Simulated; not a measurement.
# HCl+ (doublet): PBE, BLYP, r2SCAN, B97M-V, PBE0, B3LYP, wB97M-V, B2PLYP over vertical gaps between states, def2-QZVPP

Aim: run HCl+ (doublet) with these functionals over vertical gaps between states, and hold them against the top wave-function level at the same points.

Method: def2-QZVPP, all electrons in the functionals, frozen cores in the correlation of double hybrids and RPA; program: unnamed code, Gaussian basis.

The runs, in order: PBE, BLYP, r2SCAN, B97M-V, PBE0, B3LYP, wB97M-V, B2PLYP, at charge 1, doublet; charge 1, quartet.

## (1) The system

The geometry is a PBE0/def2-TZVP stationary point (not a proven minimum).

2 atoms, charge 1, spin multiplicity 2.

Atoms are counted from 1 here; the program's logs count them from 0.

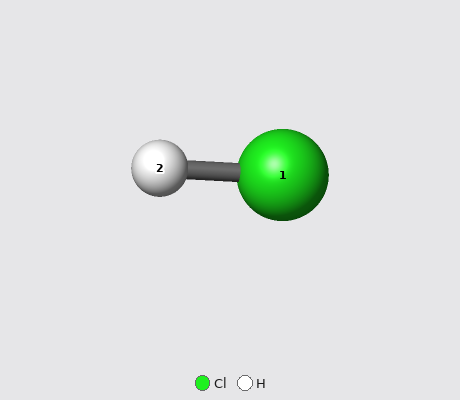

The geometry (chlorine green, hydrogen white); atoms are numbered from 1 in the order of the file.

Geometry (Å):

```xyz
2
charge 1, multiplicity 2
Cl    0.0000    0.0000    0.0000
H     0.0000    0.0000    1.3212
```

No dispersion term is added; B97M-V, wB97M-V hold VV10 nonlocal correlation. B3LYP takes the VWN-RPA correlation.

The geometry shown and the zero of energy belong to the point charge 1, doublet. The yardstick, UCCSD(T), and other wave-function levels (R restricted, U unrestricted, valence and pair active spaces) come from earlier runs.

## (2) PBE, charge 1, doublet

Contents of in.yaml:

```yaml
crystal:
  periodic: [false, false, false]
  atoms:
    - {symbol: Cl, position_ang: [0.000000, 0.000000, 0.000000]}
    - {symbol: H, position_ang: [0.000000, 0.000000, 1.321200]}
basis:
  gaussian: {orbitals: "def2-QZVPP.json"}
total_charge: 1
magnetization: {spin_polarized: true, initial_magnetization: 1}
hamiltonian: {xc: {name: PBE}}
output: {orbitals: {seedname: orbitals}}
```

Run with:

```console
$ dft run in.yaml --threads 1 --pin off --events-out ev --progress --plain --max-ram 2393MiB
```

The program printed:

```text
Functional definition: PBE
  name "PBE"
  cite "Perdew, Burke & Ernzerhof, Phys. Rev. Lett. 77, 3865 (1996) doi:10.1103/PhysRevLett.77.3865"
  parent pbe
  parameter kappa = 0.804
  parameter beta = 0.06672455060314922
  exchange = pbe_x(kappa = kappa, mu = beta*pi^2/3)
  correlation = pbe_c(beta = beta)
396 factors; their error is unknown
mean field evaluation 1: about -12520.7060 eV, gradient 1.9e1 eV
mean field evaluation 2: about -12521.1641 eV, gradient 1.7e1 eV
mean field evaluation 4: about -12522.0550 eV, gradient 9.7e-1 eV
mean field evaluation 8: about -12522.0561 eV, gradient 4.2e-3 eV
mean field evaluation 16: about -12522.0567 eV, gradient 3.5e-4 eV
mean field -12522.05608635 eV, -460.1770734188 hartree, gradient 4.8e-5 eV, S^2 0.753645; 2 other end points of the search recorded, 0 dependent functions left out
reference -12522.05611192 eV, -460.1770743585 hartree; 9, 8 occupied and 91, 92 virtual orbitals, 396 factors
Total energy: -12522.05611192 eV, -460.1770743585 hartree
```

Wall time 1.1 s (1 thread of Arm Neoverse V2, shared host).

From the report: ⟨S²⟩ of the determinant 0.754 (pure doublet: 0.75).

## (3) PBE, charge 1, quartet

in.yaml, as its differences from that of step 2:

```diff
@@ -8,3 +8,3 @@
 total_charge: 1
-magnetization: {spin_polarized: true, initial_magnetization: 1}
+magnetization: {spin_polarized: true, initial_magnetization: 3}
 hamiltonian: {xc: {name: PBE}}
```

Same command.

The program printed:

```text
Functional definition: PBE
  name "PBE"
  cite "Perdew, Burke & Ernzerhof, Phys. Rev. Lett. 77, 3865 (1996) doi:10.1103/PhysRevLett.77.3865"
  parent pbe
  parameter kappa = 0.804
  parameter beta = 0.06672455060314922
  exchange = pbe_x(kappa = kappa, mu = beta*pi^2/3)
  correlation = pbe_c(beta = beta)
396 factors; their error is unknown
mean field evaluation 1: about -12513.0422 eV, gradient 1.5e1 eV
mean field evaluation 2: about -12513.6541 eV, gradient 9.7e0 eV
mean field evaluation 4: about -12514.0084 eV, gradient 4.3e-1 eV
mean field evaluation 8: about -12514.0055 eV, gradient 5.6e-2 eV
mean field -12514.00546375 eV, -459.8812184954 hartree, gradient 6.2e-5 eV, S^2 3.752054; 0 other end points of the search recorded, 0 dependent functions left out
reference -12514.00550177 eV, -459.8812198925 hartree; 10, 7 occupied and 90, 93 virtual orbitals, 396 factors
Total energy: -12514.00550177 eV, -459.8812198925 hartree
```

It took 0.81 s on 1 thread of Arm Neoverse V2, shared host.

From the report: ⟨S²⟩ of the determinant 3.752 (pure quartet: 3.75).

From charge 1, doublet: +776.8 kJ/mol.

## (4) BLYP, charge 1, doublet

in.yaml, as its differences from that of step 3:

```diff
@@ -8,4 +8,3 @@
 total_charge: 1
-magnetization: {spin_polarized: true, initial_magnetization: 3}
-hamiltonian: {xc: {name: PBE}}
-output: {orbitals: {seedname: orbitals}}
+magnetization: {spin_polarized: true, initial_magnetization: 1}
+hamiltonian: {xc: {name: BLYP}}
```

The command is unchanged.

The program printed:

```text
Functional definition: BLYP
  name "BLYP"
  cite "Becke, Phys. Rev. A 38, 3098 (1988) doi:10.1103/PhysRevA.38.3098"
  cite "Lee, Yang & Parr, Phys. Rev. B 37, 785 (1988) doi:10.1103/PhysRevB.37.785"
  parameter beta = 0.0042
  parameter a = 0.04918
  parameter b = 0.132
  parameter c = 0.2533
  parameter d = 0.349
  exchange = b88_x(beta = beta)
  correlation = lyp_c(a = a, b = b, c = c, d = d)
396 factors; their error is unknown
mean field evaluation 1: about -12525.7730 eV, gradient 2.0e1 eV
mean field evaluation 2: about -12526.1521 eV, gradient 1.9e1 eV
mean field evaluation 4: about -12527.2815 eV, gradient 9.9e-1 eV
mean field evaluation 8: about -12527.2825 eV, gradient 4.1e-3 eV
mean field evaluation 16: about -12527.2828 eV, gradient 2.5e-4 eV
mean field -12527.28249193 eV, -460.3691402813 hartree, gradient 5.6e-5 eV, S^2 0.753035; 2 other end points of the search recorded, 0 dependent functions left out
reference -12527.28269692 eV, -460.3691478147 hartree; 9, 8 occupied and 91, 92 virtual orbitals, 396 factors
Total energy: -12527.28269692 eV, -460.3691478147 hartree
```

It took 1.2 s on 1 thread of Arm Neoverse V2, shared host.

From the report: ⟨S²⟩ of the determinant 0.753 (pure doublet: 0.75).

## (5) BLYP, charge 1, quartet

in.yaml, as its differences from that of step 4:

```diff
@@ -8,3 +8,3 @@
 total_charge: 1
-magnetization: {spin_polarized: true, initial_magnetization: 1}
+magnetization: {spin_polarized: true, initial_magnetization: 3}
 hamiltonian: {xc: {name: BLYP}}
```

Same command.

The program printed:

```text
Functional definition: BLYP
  name "BLYP"
  cite "Becke, Phys. Rev. A 38, 3098 (1988) doi:10.1103/PhysRevA.38.3098"
  cite "Lee, Yang & Parr, Phys. Rev. B 37, 785 (1988) doi:10.1103/PhysRevB.37.785"
  parameter beta = 0.0042
  parameter a = 0.04918
  parameter b = 0.132
  parameter c = 0.2533
  parameter d = 0.349
  exchange = b88_x(beta = beta)
  correlation = lyp_c(a = a, b = b, c = c, d = d)
396 factors; their error is unknown
mean field evaluation 1: about -12518.1572 eV, gradient 1.5e1 eV
mean field evaluation 2: about -12518.7821 eV, gradient 1.1e1 eV
mean field evaluation 4: about -12519.2056 eV, gradient 3.9e-1 eV
mean field evaluation 8: about -12519.2024 eV, gradient 5.7e-2 eV
mean field -12519.20237289 eV, -460.0722013836 hartree, gradient 6.6e-5 eV, S^2 3.751815; 0 other end points of the search recorded, 0 dependent functions left out
reference -12519.20261706 eV, -460.0722103567 hartree; 10, 7 occupied and 90, 93 virtual orbitals, 396 factors
Total energy: -12519.20261706 eV, -460.0722103567 hartree
```

Wall time 0.78 s (1 thread of Arm Neoverse V2, shared host).

From the report: ⟨S²⟩ of the determinant 3.752 (pure quartet: 3.75).

From charge 1, doublet: +779.6 kJ/mol.

## (6) r2SCAN, charge 1, doublet

in.yaml, as its differences from that of step 5:

```diff
@@ -8,3 +8,3 @@
 total_charge: 1
-magnetization: {spin_polarized: true, initial_magnetization: 3}
-hamiltonian: {xc: {name: BLYP}}
+magnetization: {spin_polarized: true, initial_magnetization: 1}
+hamiltonian: {xc: {name: r2SCAN}}
```

Launched as before.

The program printed:

```text
Functional definition: r2SCAN
  name "r2SCAN"
  cite "Furness, Kaplan, Ning, Perdew & Sun, J. Phys. Chem. Lett. 11, 8208 (2020) doi:10.1021/acs.jpclett.0c02405"
  cite "Furness, Kaplan, Ning, Perdew & Sun, J. Phys. Chem. Lett. 11, 9248 (2020) doi:10.1021/acs.jpclett.0c03077"
  parent r2scan
  parameter k0 = 0.174
  parameter k1 = 0.065
  parameter a1 = 4.9479
  exchange = r2scan_x(k0 = k0, k1 = k1, a1 = a1)
  correlation = r2scan_c
396 factors; their error is unknown
mean field evaluation 1: about -12525.2793 eV, gradient 1.7e1 eV
mean field evaluation 2: about -12525.8775 eV, gradient 1.3e1 eV
mean field evaluation 4: about -12526.3333 eV, gradient 8.2e-1 eV
mean field evaluation 8: about -12526.3332 eV, gradient 5.4e-3 eV
mean field evaluation 16: about -12526.3312 eV, gradient 2.9e-1 eV
mean field -12526.33321311 eV, -460.3342549281 hartree, gradient 2.6e-5 eV, S^2 0.756999; 1 other end points of the search recorded, 0 dependent functions left out
reference -12526.33322160 eV, -460.3342552402 hartree; 9, 8 occupied and 91, 92 virtual orbitals, 396 factors
Total energy: -12526.33322160 eV, -460.3342552402 hartree
```

It took 2.3 s on 1 thread of Arm Neoverse V2, shared host.

From the report: ⟨S²⟩ of the determinant 0.757 (pure doublet: 0.75).

## (7) r2SCAN, charge 1, quartet

in.yaml, as its differences from that of step 6:

```diff
@@ -8,3 +8,3 @@
 total_charge: 1
-magnetization: {spin_polarized: true, initial_magnetization: 1}
+magnetization: {spin_polarized: true, initial_magnetization: 3}
 hamiltonian: {xc: {name: r2SCAN}}
```

Launched as before.

The program printed:

```text
Functional definition: r2SCAN
  name "r2SCAN"
  cite "Furness, Kaplan, Ning, Perdew & Sun, J. Phys. Chem. Lett. 11, 8208 (2020) doi:10.1021/acs.jpclett.0c02405"
  cite "Furness, Kaplan, Ning, Perdew & Sun, J. Phys. Chem. Lett. 11, 9248 (2020) doi:10.1021/acs.jpclett.0c03077"
  parent r2scan
  parameter k0 = 0.174
  parameter k1 = 0.065
  parameter a1 = 4.9479
  exchange = r2scan_x(k0 = k0, k1 = k1, a1 = a1)
  correlation = r2scan_c
396 factors; their error is unknown
mean field evaluation 1: about -12517.5334 eV, gradient 1.3e1 eV
mean field evaluation 2: about -12518.1214 eV, gradient 7.4e0 eV
mean field evaluation 4: about -12518.2986 eV, gradient 4.2e-1 eV
mean field evaluation 8: about -12518.2899 eV, gradient 4.1e-3 eV
mean field -12518.28990842 eV, -460.0386689330 hartree, gradient 3.9e-5 eV, S^2 3.753934; 0 other end points of the search recorded, 0 dependent functions left out
reference -12518.28992198 eV, -460.0386694312 hartree; 10, 7 occupied and 90, 93 virtual orbitals, 396 factors
Total energy: -12518.28992198 eV, -460.0386694312 hartree
```

Wall time 1.7 s (1 thread of Arm Neoverse V2, shared host).

From the report: ⟨S²⟩ of the determinant 3.754 (pure quartet: 3.75).

From charge 1, doublet: +776.1 kJ/mol.

## (8) B97M-V, charge 1, doublet

in.yaml, as its differences from that of step 7:

```diff
@@ -8,3 +8,3 @@
 total_charge: 1
-magnetization: {spin_polarized: true, initial_magnetization: 3}
-hamiltonian: {xc: {name: r2SCAN}}
+magnetization: {spin_polarized: true, initial_magnetization: 1}
+hamiltonian: {xc: {name: B97M-V}}
```

Launched as before.

The program printed, cut to the lines that bear on the results:

```text
Functional definition: B97M-V
  name "B97M-V"
  cite "Mardirossian & Head-Gordon, J. Chem. Phys. 142, 074111 (2015) doi:10.1063/1.4907719"
  cite "Becke, J. Chem. Phys. 107, 8554 (1997) doi:10.1063/1.475007"
  cite "Vydrov & Van Voorhis, J. Chem. Phys. 133, 244103 (2010) doi:10.1063/1.3521275"
  # Of w^i u^j: cxij and so on, Table III.
[...]
  gx(w, u) = cx00 + cx01*u + cx02*u^2 + (cx10 + cx11*u)*w
  gss(w, u) = css00 + css02*u^2 + css10*w + (css32*w^3 + css42*w^4)*u^2
  gos(w, u) = cos00 + cos01*u + cos03*u^3 + cos10*w + cos32*w^3*u^2
[...]
      + integral(e_c_pw_mod_opposite_spin*gos(b97_w_opposite, b97_u_opposite)) + vv10(b, c)
396 factors; their error is unknown
[...]
mean field -12523.81851478 eV, -460.2418414691 hartree, gradient 4.9e-5 eV, S^2 0.754875; 1 other end points of the search recorded, 0 dependent functions left out
reference -12523.81855151 eV, -460.2418428191 hartree; 9, 8 occupied and 91, 92 virtual orbitals, 396 factors
Total energy: -12523.81855151 eV, -460.2418428191 hartree
```

Wall time 3.8 s (1 thread of Arm Neoverse V2, shared host).

From the report: ⟨S²⟩ of the determinant 0.755 (pure doublet: 0.75).

## (9) B97M-V, charge 1, quartet

in.yaml, as its differences from that of step 8:

```diff
@@ -8,3 +8,3 @@
 total_charge: 1
-magnetization: {spin_polarized: true, initial_magnetization: 1}
+magnetization: {spin_polarized: true, initial_magnetization: 3}
 hamiltonian: {xc: {name: B97M-V}}
```

Same command.

The program printed, cut to the lines that bear on the results:

```text
Functional definition: B97M-V
  name "B97M-V"
  cite "Mardirossian & Head-Gordon, J. Chem. Phys. 142, 074111 (2015) doi:10.1063/1.4907719"
  cite "Becke, J. Chem. Phys. 107, 8554 (1997) doi:10.1063/1.475007"
  cite "Vydrov & Van Voorhis, J. Chem. Phys. 133, 244103 (2010) doi:10.1063/1.3521275"
  # Of w^i u^j: cxij and so on, Table III.
[...]
  gx(w, u) = cx00 + cx01*u + cx02*u^2 + (cx10 + cx11*u)*w
  gss(w, u) = css00 + css02*u^2 + css10*w + (css32*w^3 + css42*w^4)*u^2
  gos(w, u) = cos00 + cos01*u + cos03*u^3 + cos10*w + cos32*w^3*u^2
[...]
      + integral(e_c_pw_mod_opposite_spin*gos(b97_w_opposite, b97_u_opposite)) + vv10(b, c)
396 factors; their error is unknown
[...]
mean field -12515.56290156 eV, -459.9384532792 hartree, gradient 1.6e-5 eV, S^2 3.752428; 0 other end points of the search recorded, 0 dependent functions left out
reference -12515.56295360 eV, -459.9384551917 hartree; 10, 7 occupied and 90, 93 virtual orbitals, 396 factors
Total energy: -12515.56295360 eV, -459.9384551917 hartree
```

It took 3.8 s on 1 thread of Arm Neoverse V2, shared host.

From the report: ⟨S²⟩ of the determinant 3.752 (pure quartet: 3.75).

From charge 1, doublet: +796.5 kJ/mol.

## (10) PBE0, charge 1, doublet

in.yaml, as its differences from that of step 9:

```diff
@@ -8,3 +8,4 @@
 total_charge: 1
-magnetization: {spin_polarized: true, initial_magnetization: 3}
-hamiltonian: {xc: {name: B97M-V}}
+magnetization: {spin_polarized: true, initial_magnetization: 1}
+hamiltonian: {xc: {name: PBE0}}
+output: {orbitals: {seedname: orbitals}}
```

The command is unchanged.

The program printed:

```text
Functional definition: PBE0
  name "PBE0"
  cite "Adamo & Barone, J. Chem. Phys. 110, 6158 (1999) doi:10.1063/1.478522"
  cite "Perdew, Burke & Ernzerhof, Phys. Rev. Lett. 77, 3865 (1996) doi:10.1103/PhysRevLett.77.3865"
  parent pbe
  parameter a = 0.25
  parameter kappa = 0.804
  parameter beta = 0.06672455060314922
  exchange = (1 - a)*pbe_x(kappa = kappa, mu = beta*pi^2/3) + a*exact_x
  correlation = pbe_c(beta = beta)
432 factors; their error is unknown
mean field evaluation 1: about -12522.1886 eV, gradient 1.5e1 eV
mean field evaluation 2: about -12522.7417 eV, gradient 1.1e1 eV
mean field evaluation 4: about -12523.0488 eV, gradient 4.6e-1 eV
mean field evaluation 8: about -12523.0634 eV, gradient 3.3e-3 eV
mean field evaluation 16: about -12523.0634 eV, gradient 6.2e-6 eV
mean field -12523.06343839 eV, -460.2140929234 hartree, gradient 6.2e-6 eV, S^2 0.754955; 0 other end points of the search recorded, 0 dependent functions left out
reference -12523.06345740 eV, -460.2140936223 hartree; 9, 8 occupied and 91, 92 virtual orbitals, 432 factors
Total energy: -12523.06345740 eV, -460.2140936223 hartree
```

Run time: 0.99 s. Hardware: 1 thread of Arm Neoverse V2, shared host.

From the report: ⟨S²⟩ of the determinant 0.755 (pure doublet: 0.75).

## (11) PBE0, charge 1, quartet

in.yaml, as its differences from that of step 10:

```diff
@@ -8,3 +8,3 @@
 total_charge: 1
-magnetization: {spin_polarized: true, initial_magnetization: 1}
+magnetization: {spin_polarized: true, initial_magnetization: 3}
 hamiltonian: {xc: {name: PBE0}}
```

Launched as before.

The program printed:

```text
Functional definition: PBE0
  name "PBE0"
  cite "Adamo & Barone, J. Chem. Phys. 110, 6158 (1999) doi:10.1063/1.478522"
  cite "Perdew, Burke & Ernzerhof, Phys. Rev. Lett. 77, 3865 (1996) doi:10.1103/PhysRevLett.77.3865"
  parent pbe
  parameter a = 0.25
  parameter kappa = 0.804
  parameter beta = 0.06672455060314922
  exchange = (1 - a)*pbe_x(kappa = kappa, mu = beta*pi^2/3) + a*exact_x
  correlation = pbe_c(beta = beta)
432 factors; their error is unknown
mean field evaluation 1: about -12514.4136 eV, gradient 1.2e1 eV
mean field evaluation 2: about -12514.9090 eV, gradient 5.3e0 eV
mean field evaluation 4: about -12515.0027 eV, gradient 2.4e-1 eV
mean field evaluation 8: about -12515.0163 eV, gradient 4.2e-3 eV
mean field -12515.01625126 eV, -459.9183642511 hartree, gradient 1.9e-5 eV, S^2 3.753249; 0 other end points of the search recorded, 0 dependent functions left out
reference -12515.01628085 eV, -459.9183653384 hartree; 10, 7 occupied and 90, 93 virtual orbitals, 432 factors
Total energy: -12515.01628085 eV, -459.9183653384 hartree
```

It took 0.87 s on 1 thread of Arm Neoverse V2, shared host.

From the report: ⟨S²⟩ of the determinant 3.753 (pure quartet: 3.75).

From charge 1, doublet: +776.4 kJ/mol.

## (12) B3LYP, charge 1, doublet

in.yaml, as its differences from that of step 11:

```diff
@@ -8,4 +8,3 @@
 total_charge: 1
-magnetization: {spin_polarized: true, initial_magnetization: 3}
-hamiltonian: {xc: {name: PBE0}}
-output: {orbitals: {seedname: orbitals}}
+magnetization: {spin_polarized: true, initial_magnetization: 1}
+hamiltonian: {xc: {name: B3LYP}}
```

Same command.

The program printed:

```text
Functional definition: B3LYP
  name "B3LYP"
  cite "Stephens, Devlin, Chabalowski & Frisch, J. Phys. Chem. 98, 11623 (1994) doi:10.1021/j100096a001"
  cite "Becke, Phys. Rev. A 38, 3098 (1988) doi:10.1103/PhysRevA.38.3098"
  cite "Lee, Yang & Parr, Phys. Rev. B 37, 785 (1988) doi:10.1103/PhysRevB.37.785"
  cite "Vosko, Wilk & Nusair, Can. J. Phys. 58, 1200 (1980) doi:10.1139/p80-159"
  parameter a0 = 0.2
  parameter ax = 0.72
  parameter ac = 0.81
  exchange = (1 - a0 - ax)*slater_x + ax*b88_x + a0*exact_x
  correlation = (1 - ac)*vwn_rpa_c + ac*lyp_c
419 factors; their error is unknown
mean field evaluation 1: about -12526.6209 eV, gradient 1.7e1 eV
mean field evaluation 2: about -12527.1846 eV, gradient 1.3e1 eV
mean field evaluation 4: about -12527.6650 eV, gradient 5.2e-1 eV
mean field evaluation 8: about -12527.6764 eV, gradient 2.2e-3 eV
mean field -12527.67637601 eV, -460.3836152544 hartree, gradient 3.0e-5 eV, S^2 0.753795; 0 other end points of the search recorded, 0 dependent functions left out
reference -12527.67652814 eV, -460.3836208448 hartree; 9, 8 occupied and 91, 92 virtual orbitals, 419 factors
Total energy: -12527.67652814 eV, -460.3836208448 hartree
```

Wall time 0.99 s (1 thread of Arm Neoverse V2, shared host).

From the report: ⟨S²⟩ of the determinant 0.754 (pure doublet: 0.75).

## (13) B3LYP, charge 1, quartet

in.yaml, as its differences from that of step 12:

```diff
@@ -8,3 +8,3 @@
 total_charge: 1
-magnetization: {spin_polarized: true, initial_magnetization: 1}
+magnetization: {spin_polarized: true, initial_magnetization: 3}
 hamiltonian: {xc: {name: B3LYP}}
```

Launched as before.

The program printed:

```text
Functional definition: B3LYP
  name "B3LYP"
  cite "Stephens, Devlin, Chabalowski & Frisch, J. Phys. Chem. 98, 11623 (1994) doi:10.1021/j100096a001"
  cite "Becke, Phys. Rev. A 38, 3098 (1988) doi:10.1103/PhysRevA.38.3098"
  cite "Lee, Yang & Parr, Phys. Rev. B 37, 785 (1988) doi:10.1103/PhysRevB.37.785"
  cite "Vosko, Wilk & Nusair, Can. J. Phys. 58, 1200 (1980) doi:10.1139/p80-159"
  parameter a0 = 0.2
  parameter ax = 0.72
  parameter ac = 0.81
  exchange = (1 - a0 - ax)*slater_x + ax*b88_x + a0*exact_x
  correlation = (1 - ac)*vwn_rpa_c + ac*lyp_c
419 factors; their error is unknown
mean field evaluation 1: about -12518.8706 eV, gradient 1.3e1 eV
mean field evaluation 2: about -12519.4096 eV, gradient 6.6e0 eV
mean field evaluation 4: about -12519.5483 eV, gradient 2.3e-1 eV
mean field evaluation 8: about -12519.5585 eV, gradient 2.8e-3 eV
mean field -12519.55847619 eV, -460.0852879384 hartree, gradient 1.2e-5 eV, S^2 3.752501; 0 other end points of the search recorded, 0 dependent functions left out
reference -12519.55866212 eV, -460.0852947711 hartree; 10, 7 occupied and 90, 93 virtual orbitals, 419 factors
Total energy: -12519.55866212 eV, -460.0852947711 hartree
```

Run time: 0.87 s. Hardware: 1 thread of Arm Neoverse V2, shared host.

From the report: ⟨S²⟩ of the determinant 3.753 (pure quartet: 3.75).

From charge 1, doublet: +783.3 kJ/mol.

## (14) wB97M-V, charge 1, doublet

in.yaml, as its differences from that of step 13:

```diff
@@ -8,3 +8,4 @@
 total_charge: 1
-magnetization: {spin_polarized: true, initial_magnetization: 3}
-hamiltonian: {xc: {name: B3LYP}}
+magnetization: {spin_polarized: true, initial_magnetization: 1}
+hamiltonian: {xc: {name: wB97M-V}}
+output: {orbitals: {seedname: orbitals}}
```

Launched as before.

The program printed, cut to the lines that bear on the results:

```text
Functional definition: wB97M-V
  name "wB97M-V"
  cite "Mardirossian & Head-Gordon, J. Chem. Phys. 144, 214110 (2016) doi:10.1063/1.4952647"
  cite "Becke, J. Chem. Phys. 107, 8554 (1997) doi:10.1063/1.475007"
  cite "Vydrov & Van Voorhis, J. Chem. Phys. 133, 244103 (2010) doi:10.1063/1.3521275"
  # Of w^i u^j: cxij and so on, Table III.
[...]
  gx(w, u) = 1 - cx + cx01*u + cx10*w
  gss(w, u) = css00 + css04*u^4 + css10*w + css20*w^2 + css43*w^4*u^3
  gos(w, u) = cos00 + cos10*w + (cos20 + cos21*u)*w^2 + (cos60 + cos61*u)*w^6
[...]
      + integral(e_c_pw_mod_opposite_spin*gos(b97_w_opposite, b97_u_opposite)) + vv10(b, c)
416 factors; their error is unknown
70 factors; integrals over basis functions are off by at most 9.1e-5 eV
[...]
mean field -12526.39742384 eV, -460.3366146289 hartree, gradient 7.9e-5 eV, S^2 0.752577; 0 other end points of the search recorded, 0 dependent functions left out
reference -12526.39745325 eV, -460.3366157097 hartree; 9, 8 occupied and 91, 92 virtual orbitals, 416 factors
Total energy: -12526.39745325 eV, -460.3366157097 hartree
```

It took 2.9 s on 1 thread of Arm Neoverse V2, shared host.

From the report: ⟨S²⟩ of the determinant 0.753 (pure doublet: 0.75).

(Continued in part 2 of 2.)
